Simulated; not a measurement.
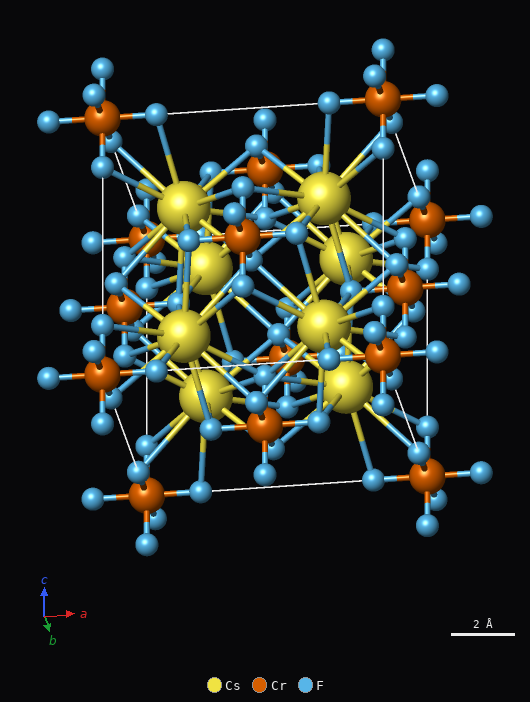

*The input geometry (ball-and-stick view of the cell 4 times as large as that of the calculation, set on its symmetry axes, seen at an oblique angle; bonded neighbours outside the cell are drawn too). An atom can appear more than once, as a periodic image.*

**Single-point calculation, with input and output: Cs2CrF6 (part 1 of 2)**

Cs2CrF6 (Fm-3m, 9 atoms in the cell), computed with DFT r2SCAN+U+J, scalar-relativistic, plane waves, PAW, U = 3 eV, J = 0.5 eV on Cr atom 3 d, spin-polarised.

The structure derives from an entry of the Crystallography Open Database. It belongs to a series of runs on one base structure; here: random orbitals: pairs, low filling. Figures and captions count atoms from 1; the log counts them from 0 in places.

What the program printed:
```
Warning: crystal.symmetry: narrowed to the stabiliser of the occupation matrices — unitary ops 48 → 4; lowered by the specified shell (site 2, l: d); largest admitted image defect 4.4e-16, smallest excluded 4.8e-1 — at a splitting's scale: the group the occupation matrices' own texture admits
Cs: projections on atomic orbitals take those of the free atom [Kr 4d10] 5s2 5p6 6s1, of charge +0.00 (hamiltonian.pseudopotentials.projection_atoms); the dataset's partial waves leave at most 8.5e-6 of an orbital's norm unspanned inside its sphere
Cr: projections on atomic orbitals take those of the free atom [Ne] 3s2 3p6 3d5 4s1, of charge +0.00 (hamiltonian.pseudopotentials.projection_atoms); the dataset's partial waves leave at most 7.0e-7 of an orbital's norm unspanned inside its sphere
F: projections on atomic orbitals take those of the free atom [He] 2s2 2p5, of charge +0.00 (hamiltonian.pseudopotentials.projection_atoms); the dataset's partial waves leave at most 1.6e-8 of an orbital's norm unspanned inside its sphere
Engine: dft, aarch64-unknown-linux-gnu
Pseudopotentials: kind: paw
Pseudopotential: Cs, paw, valence charge 9, recommended cutoff 500 eV (meta_gga), Cs.paw
Pseudopotential: Cr, paw, valence charge 14, recommended cutoff 500 eV (meta_gga), Cr.paw
Pseudopotential: F, paw, valence charge 7, recommended cutoff 500 eV (meta_gga), F.paw
Functional definition: r2SCAN
  parameter k0 = 0.174
  parameter k1 = 0.065
  parameter a1 = 4.9479
  exchange = r2scan_x(k0 = k0, k1 = k1, a1 = a1)
  correlation = r2scan_c
Crystal: 9 atoms, lattice volume = 183.590 Å³
Basis set: ecut = 500 eV, 4645 PW (Γ), exchange–correlation on 192×192×192 points (64 copies of the dense FFT grid, shifted against one another)
Bands: 47, of which v1, the nominal top of the filled ones, is band 37 counted from 1 (36 counted from 0)
Symmetry: 4 space group operations
k-points: 24 of 64
Non-local potential: Cs, projectors of the file, l = 0: 3, l = 1: 2, l = 2: 2, l = 3: 2
Non-local potential: Cr, projectors of the file, l = 0: 3, l = 1: 2, l = 2: 3, l = 3: 1
Non-local potential: F, projectors of the file, l = 0: 2, l = 1: 2, l = 2: 1
PAW form: soft (Blöchl's): semilocal exchange-correlation on the pseudo side does not see the compensation charge
PAW frozen core: Cs, regenerated for the run's functional (the file was generated under x = pbe(κ = 0.804, μ = 0.2195149727645171), c = pbe(β = 0.06672455060314922))
PAW frozen core: Cr, regenerated for the run's functional (the file was generated under x = pbe(κ = 0.804, μ = 0.2195149727645171), c = pbe(β = 0.06672455060314922))
PAW frozen core: F, regenerated for the run's functional (the file was generated under x = pbe(κ = 0.804, μ = 0.2195149727645171), c = pbe(β = 0.06672455060314922))
PAW one-centre angular grid: Cs, 302 points (default); XC on 160 Gauss nodes
PAW one-centre angular grid: Cr, 590 points (default); XC on 160 Gauss nodes
PAW one-centre angular grid: F, 302 points (default); XC on 160 Gauss nodes
Initial density: superposition of atomic densities (chi_scale 0.1, normalization cell, long waves kept (reshape's long-wave potential 0.00 eV rms))
Starting moments: Σ|m| = 0.3 μB on 1 of 9 sites
Initial wavefunctions: pseudopotential atomic-orbital guess
Functional: x = r2scan, c = r2scan; τ floored in thin density (d = 2e-4 eV/Å³)
SCF iter   1: F=—  HF=-19620.044831 eV  |F-HF|=—  |Δ(HF+E_count)|=         —  Δρ=4.16e-2 (↑4.09e-2 ↓4.16e-2)  dr2=9.12e0  dr2_τ=5.57e-2  dr2_m=6.27e-1  M=0.000 μB ∫|m|=1.000 μB  β_m=0.30  ethr=3.10e-3  ⟨swp⟩=6.7  Hψ=9302  notcnv=0  defer=19
preconditioner: auto → Resta (q_TF=auto, 2.345 Å⁻¹)  ε∞=4.7  [insulator: Δε(μ)=0.287 eV  Ē_g=10.049 eV  σ=0.050 eV  W_gap=1.00  n_scr=50 (ndim 8)  ℏωp=19.4 eV  f_vac=0.125  D(μ)=0.00/eV (n_scr^D=0)  ε∞_Penn≈4.7]
spin=Collinear: Resta preconditioning applied to the charge; magnetization (m = ρ↑ − ρ↓) channel mixes plain (no charge-response kernel on spin).
SCF iter   2: F=—  HF=-19619.072613 eV  |F-HF|=—  |Δ(HF+E_count)|=   9.72e-1  Δρ=2.37e-2 (↑2.37e-2 ↓2.21e-2)  dr2=3.66e0  dr2_τ=4.85e-2  dr2_m=3.59e-1  M=0.000 μB ∫|m|=1.009 μB  β_m=0.30  ethr=3.10e-3  ⟨swp⟩=2.6  Hψ=3921  notcnv=0  defer=188  κ⁻¹=1.0e0(r=1)
SCF iter   3: F=—  HF=-19618.713532 eV  |F-HF|=—  |Δ(HF+E_count)|=   3.59e-1  Δρ=1.45e-2 (↑1.45e-2 ↓1.40e-2)  dr2=1.43e0  dr2_τ=1.44e-2  dr2_m=1.92e-1  M=0.000 μB ∫|m|=1.018 μB  β_m=0.30  ethr=3.10e-3  ⟨swp⟩=3.5  Hψ=4346  notcnv=0  defer=174  κ⁻¹=1.2e-1(r=2)
SCF iter   4: F=—  HF=-19618.443400 eV  |F-HF|=—  |Δ(HF+E_count)|=   2.70e-1  Δρ=9.67e-3 (↑8.95e-3 ↓9.67e-3)  dr2=2.58e-1  dr2_τ=7.00e-3  dr2_m=1.01e-1  M=0.000 μB ∫|m|=1.026 μB  β_m=0.30  ethr=1.93e-3  ⟨swp⟩=2.9  Hψ=4275  notcnv=0  defer=208  κ⁻¹=7.5e-3(r=3)
SCF iter   5: F=—  HF=-19618.431508 eV  |F-HF|=—  |Δ(HF+E_count)|=   1.19e-2  Δρ=6.18e-3 (↑6.15e-3 ↓6.18e-3)  dr2=3.65e-2  dr2_τ=3.02e-3  dr2_m=5.43e-2  M=0.000 μB ∫|m|=1.037 μB  β_m=0.30  ethr=3.48e-4  ⟨swp⟩=2.7  Hψ=3991  notcnv=0  defer=220  κ⁻¹=2.2e-4(r=4)
SCF iter   6: F=—  HF=-19618.511263 eV  |F-HF|=—  |Δ(HF+E_count)|=   7.98e-2  Δρ=4.38e-3 (↑4.38e-3 ↓4.22e-3)  dr2=5.26e-3  dr2_τ=1.22e-3  dr2_m=3.03e-2  M=0.000 μB ∫|m|=1.045 μB  β_m=0.30  ethr=4.93e-5  ⟨swp⟩=2.0  Hψ=4524  notcnv=0  defer=222  κ⁻¹=2.9e-5(r=5)
Mixer restart at iter 6: flushing history
SCF iter   7: F=-19619.582893 eV  HF=-19619.034098 eV  |F-HF|=5.49e-1  |Δ(HF+E_count)|=         —  Δρ=3.78e-3 (↑2.86e-3 ↓3.78e-3)  dr2=1.21e-2  dr2_τ=8.79e-4  dr2_m=1.65e-2  M=0.000 μB ∫|m|=1.053 μB  β_m=0.30  ethr=7.11e-6  ⟨swp⟩=2.1  Hψ=4265  notcnv=0  defer=222
SCF iter   8: F=-19619.631117 eV  HF=-19619.323423 eV  |F-HF|=3.08e-1  |Δ(HF+E_count)|=   2.89e-1  Δρ=3.18e-3 (↑2.12e-3 ↓3.18e-3)  dr2=9.12e-3  dr2_τ=4.94e-4  dr2_m=9.88e-3  M=0.000 μB ∫|m|=1.058 μB  β_m=0.30  ethr=7.11e-6  ⟨swp⟩=2.0  Hψ=4539  notcnv=0  defer=222
Mixer restart at iter 8: flushing history
spin-set hold released at iteration 8 (site moments contracting): the magnetisation degrees of freedom join the quasi-Newton model from the next iteration; the mixer history was flushed
SCF iter   9: F=-19619.663516 eV  HF=-19619.486704 eV  |F-HF|=1.77e-1  |Δ(HF+E_count)|=   1.63e-1  Δρ=2.81e-3 (↑1.59e-3 ↓2.81e-3)  dr2=6.61e-3  dr2_τ=3.28e-4  dr2_m=6.42e-3  M=0.000 μB ∫|m|=1.062 μB  β_m=0.30  ethr=7.11e-6  ⟨swp⟩=2.0  Hψ=4197  notcnv=0  defer=222  κ⁻¹=1.0e0(r=1)
SCF iter  10: F=-19619.723290 eV  HF=-19619.709073 eV  |F-HF|=1.42e-2  |Δ(HF+E_count)|=   2.22e-1  Δρ=2.35e-3 (↑5.48e-4 ↓2.35e-3)  dr2=2.22e-3  dr2_τ=2.16e-4  dr2_m=2.83e-3  M=0.000 μB ∫|m|=1.071 μB  β_m=0.30  ethr=7.11e-6  ⟨swp⟩=2.6  Hψ=4642  notcnv=0  defer=225  κ⁻¹=7.3e-4(r=2)
SCF iter  11: F=-19619.733395 eV  HF=-19619.729871 eV  |F-HF|=3.52e-3  |Δ(HF+E_count)|=   2.08e-2  Δρ=9.69e-4 (↑3.70e-4 ↓9.69e-4)  dr2=5.13e-4  dr2_τ=5.01e-5  dr2_m=5.26e-4  M=0.000 μB ∫|m|=1.071 μB  β_m=0.30  ethr=3.00e-6  ⟨swp⟩=2.1  Hψ=4801  notcnv=0  defer=227  κ⁻¹=2.2e-4(r=3)
SCF iter  12: F=-19619.736680 eV  HF=-19619.735941 eV  |F-HF|=7.39e-4  |Δ(HF+E_count)|=   6.07e-3  Δρ=4.81e-4 (↑2.79e-4 ↓4.81e-4)  dr2=1.41e-4  dr2_τ=1.20e-5  dr2_m=1.57e-4  M=0.000 μB ∫|m|=1.071 μB  β_m=0.30  ethr=6.93e-7  ⟨swp⟩=2.2  Hψ=4127  notcnv=0  defer=227  κ⁻¹=1.2e-4(r=4)
SCF iter  13: F=-19619.737442 eV  HF=-19619.737190 eV  |F-HF|=2.53e-4  |Δ(HF+E_count)|=   1.25e-3  Δρ=2.90e-4 (↑2.58e-4 ↓2.90e-4)  dr2=1.09e-4  dr2_τ=5.20e-6  dr2_m=7.97e-5  M=0.000 μB ∫|m|=1.072 μB  β_m=0.30  ethr=1.90e-7  ⟨swp⟩=2.3  Hψ=4089  notcnv=0  defer=227  κ⁻¹=6.7e-5(r=5)
SCF iter  14: F=-19619.737746 eV  HF=-19619.737561 eV  |F-HF|=1.85e-4  |Δ(HF+E_count)|=   3.71e-4  Δρ=2.81e-4 (↑2.81e-4 ↓1.40e-4)  dr2=3.29e-5  dr2_τ=2.54e-6  dr2_m=5.23e-5  M=0.000 μB ∫|m|=1.072 μB  β_m=0.30  ethr=1.47e-7  ⟨swp⟩=2.0  Hψ=3974  notcnv=0  defer=227  κ⁻¹=1.3e-5(r=6)
SCF iter  15: F=-19619.737739 eV  HF=-19619.737567 eV  |F-HF|=1.72e-4  |Δ(HF+E_count)|=   6.09e-6  Δρ=2.84e-4 (↑2.84e-4 ↓1.11e-4)  dr2=3.29e-5  dr2_τ=2.31e-6  dr2_m=4.80e-5  M=0.000 μB ∫|m|=1.072 μB  β_m=0.30  ethr=4.45e-8  ⟨swp⟩=2.0  Hψ=3669  notcnv=0  defer=230  κ⁻¹=4.8e-6(r=7)
SCF iter  16: F=-19619.737963 eV  HF=-19619.737791 eV  |F-HF|=1.72e-4  |Δ(HF+E_count)|=   2.24e-4  Δρ=2.88e-4 (↑2.88e-4 ↓9.50e-5)  dr2=3.32e-5  dr2_τ=2.26e-6  dr2_m=4.70e-5  M=0.000 μB ∫|m|=1.072 μB  β_m=0.30  ethr=4.45e-8  ⟨swp⟩=2.0  Hψ=3787  notcnv=0  defer=230  κ⁻¹=4.8e-7(r=8)
SCF iter  17: F=-19619.737497 eV  HF=-19619.737347 eV  |F-HF|=1.51e-4  |Δ(HF+E_count)|=   4.44e-4  Δρ=2.70e-4 (↑2.70e-4 ↓1.05e-4)  dr2=3.36e-5  dr2_τ=2.10e-6  dr2_m=4.24e-5  M=0.000 μB ∫|m|=1.071 μB  β_m=0.30  ethr=4.45e-8  ⟨swp⟩=2.0  Hψ=3782  notcnv=0  defer=230  κ⁻¹=1.2e-7(r=8)
SCF iter  18: F=-19619.736126 eV  HF=-19619.736052 eV  |F-HF|=7.39e-5  |Δ(HF+E_count)|=   1.29e-3  Δρ=1.79e-4 (↑1.79e-4 ↓9.26e-5)  dr2=1.95e-5  dr2_τ=1.07e-6  dr2_m=2.03e-5  M=0.000 μB ∫|m|=1.068 μB  β_m=0.30  ethr=4.45e-8  ⟨swp⟩=3.0  Hψ=5502  notcnv=0  defer=230  κ⁻¹=9.4e-7(r=8)
SCF iter  19: F=-19619.735996 eV  HF=-19619.735928 eV  |F-HF|=6.79e-5  |Δ(HF+E_count)|=   1.24e-4  Δρ=1.73e-4 (↑1.73e-4 ↓8.45e-5)  dr2=1.89e-5  dr2_τ=1.01e-6  dr2_m=1.84e-5  M=0.000 μB ∫|m|=1.067 μB  β_m=0.30  ethr=2.63e-8  ⟨swp⟩=2.0  Hψ=3818  notcnv=0  defer=231  κ⁻¹=4.0e-6(r=8)
SCF iter  20: F=-19619.735683 eV  HF=-19619.735660 eV  |F-HF|=2.32e-5  |Δ(HF+E_count)|=   2.68e-4  Δρ=1.06e-4 (↑1.06e-4 ↓3.83e-5)  dr2=8.99e-6  dr2_τ=3.86e-7  dr2_m=6.19e-6  M=0.000 μB ∫|m|=1.065 μB  β_m=0.30  ethr=2.55e-8  ⟨swp⟩=3.0  Hψ=5301  notcnv=0  defer=231  κ⁻¹=5.4e-5(r=8)
SCF iter  21: F=-19619.735660 eV  HF=-19619.735653 eV  |F-HF|=6.42e-6  |Δ(HF+E_count)|=   6.73e-6  Δρ=5.35e-5 (↑5.35e-5 ↓2.37e-5)  dr2=3.18e-6  dr2_τ=8.91e-8  dr2_m=1.91e-6  M=0.000 μB ∫|m|=1.063 μB  β_m=0.30  ethr=1.22e-8  ⟨swp⟩=2.1  Hψ=3840  notcnv=0  defer=232  κ⁻¹=2.0e-4(r=8)
SCF iter  22: F=-19619.735662 eV  HF=-19619.735661 eV  |F-HF|=1.50e-6  |Δ(HF+E_count)|=   7.49e-6  Δρ=4.28e-5 (↑4.28e-5 ↓1.59e-5)  dr2=1.41e-6  dr2_τ=6.29e-8  dr2_m=1.01e-6  M=0.000 μB ∫|m|=1.063 μB  β_m=0.30  ethr=4.30e-9  ⟨swp⟩=2.0  Hψ=3787  notcnv=0  defer=232  κ⁻¹=3.7e-4(r=8)
SCF iter  23: F=-19619.735663 eV  HF=-19619.735663 eV  |F-HF|=6.67e-7  |Δ(HF+E_count)|=   1.90e-6  Δρ=1.30e-5 (↑1.28e-5 ↓1.30e-5)  dr2=3.33e-7  dr2_τ=1.01e-8  dr2_m=2.11e-7  M=0.000 μB ∫|m|=1.063 μB  β_m=0.30  ethr=1.90e-9  ⟨swp⟩=2.0  Hψ=3788  notcnv=0  defer=232  κ⁻¹=1.3e-3(r=8)
SCF iter  24: F=-19619.735663 eV  HF=-19619.735662 eV  |F-HF|=2.99e-7  |Δ(HF+E_count)|=   1.23e-7  Δρ=6.93e-6 (↑6.35e-6 ↓6.93e-6)  dr2=1.30e-7  dr2_τ=2.97e-9  dr2_m=5.47e-8  M=0.000 μB ∫|m|=1.063 μB  β_m=0.30  ethr=4.50e-10  ⟨swp⟩=2.1  Hψ=3797  notcnv=0  defer=232  κ⁻¹=7.0e-4(r=8)
SCF iter  25: F=-19619.735663 eV  HF=-19619.735662 eV  |F-HF|=4.11e-7  |Δ(HF+E_count)|=   8.71e-8  Δρ=1.58e-5 (↑1.58e-5 ↓4.37e-6)  dr2=1.47e-7  dr2_τ=8.52e-9  dr2_m=1.28e-7  M=0.000 μB ∫|m|=1.063 μB  β_m=0.30  ethr=1.35e-10  ⟨swp⟩=12.2  Hψ=11321  notcnv=0  κ⁻¹=3.3e-4(r=8)
iter 26 did not close the SCF: its close was put off for a magnetic moment that had not settled (scf_convergence_deferred on its scf_iter line)
SCF iter  26: F=-19619.735663 eV  HF=-19619.735663 eV  |F-HF|=5.43e-8  |Δ(HF+E_count)|=   4.00e-7  Δρ=5.31e-6 (↑5.31e-6 ↓2.39e-6)  dr2=4.05e-8  dr2_τ=1.15e-9  dr2_m=1.28e-8  M=0.000 μB ∫|m|=1.063 μB  β_m=0.30  ethr=1.35e-10  ⟨swp⟩=2.1  Hψ=7608  notcnv=0  κ⁻¹=1.2e-4(r=8)
iter 27 did not close the SCF: its close was put off for a magnetic moment that had not settled (scf_convergence_deferred on its scf_iter line)
SCF iter  27: F=-19619.735663 eV  HF=-19619.735663 eV  |F-HF|=2.05e-8  |Δ(HF+E_count)|=   6.14e-8  Δρ=1.60e-6 (↑1.16e-6 ↓1.60e-6)  dr2=4.37e-9  dr2_τ=1.38e-10  dr2_m=2.10e-9  M=0.000 μB ∫|m|=1.063 μB  β_m=0.30  ethr=5.48e-11  ⟨swp⟩=1.8  Hψ=6717  notcnv=0  κ⁻¹=5.2e-5(r=8)
SCF iter  28: F=-19619.735663 eV  HF=-19619.735663 eV  |F-HF|=3.83e-9  |Δ(HF+E_count)|=   1.33e-8  Δρ=6.26e-7 (↑6.26e-7 ↓5.36e-7)  dr2=1.12e-9  dr2_τ=2.61e-11  dr2_m=3.20e-10  M=0.000 μB ∫|m|=1.063 μB  ethr=5.91e-12  ⟨swp⟩=1.2  Hψ=6349  notcnv=0
the SCF closed 2.30 meV above the free energy of iteration 16 of the SCF that came to this state, or of a state that it met there and left: the closed state is not the lowest of this functional
WARN: the net moment that the starting moments add up to was not kept: the SCF closed with a net magnetisation of 0.0e0 μB in size, at most 0.1 of the 0.3 μB that the starting moments add up to as vectors. Its absolute magnetisation is 1.1e0 μB, where they sum to 0.3 μB in size (1 site): that figure counts also what cancels out within the cell. The system's net moment may be that small; this SCF shows only that its start led to no larger one. To try another start: change the starting moments (crystal.atoms[].spin, magnetization.per_species, magnetization.initial_magnetization, or on a non-collinear deck that types none of these the spinor_matrix: blocks that start its atoms; where the total moment is fixed, keep their sum and leave initial_magnetization as it is; typed ones take the place of any that the run laid by itself, positive ones on a crystal's lanthanoids without a Hubbard term where scf.initial_density.shell_occupations: [] is typed); see also scf.mixing.spin_hold.
WARN: hamiltonian.hubbard: on 1 of 2 specified blocks the occupation matrix of this SCF's result fails the test of the specified filling. At site 2 ↓ (sites count from 0 in the list of atoms of the cell that this SCF solves) the least filled combination of the orbitals specified full has occupation 0.633, and the fullest combination of the orbitals specified empty has occupation 0.634; the filling counts as kept where the first is at least 0.75 and exceeds the second by more than 0.25. The state of this SCF's result may not hold the specified filling, though these bounds can also misjudge a state that does. This warning does not say which state is lower in energy, or whether the specified filling is a self-consistent state at all; see hamiltonian.hubbard.sites[].starting_ns, Limitations, and scf.initial_density.shell_occupations in the input reference
SCF 1 converged in 28 iterations: F = -19619.735663 eV  dr2 = 1.12e-9
  greatest PAW one-centre occupation: 1.000 electrons in one spin orbital (limit 2), on the Cr atom at site 2 (counted from 0), in its partial waves of l = 0
```

Time and hardware: the run behind this (9 atoms in its input) needed 20 s of wall time on 8 threads of Arm Neoverse V2, with a peak memory of 1.6 GiB. Launch command: `dft run input.yaml --threads 8 --pin off --max-ram 12288MiB --backend cpu --events-out ev --progress --plain --runs-dir out`. The host was shared, so the time is rough. The program was a development build.
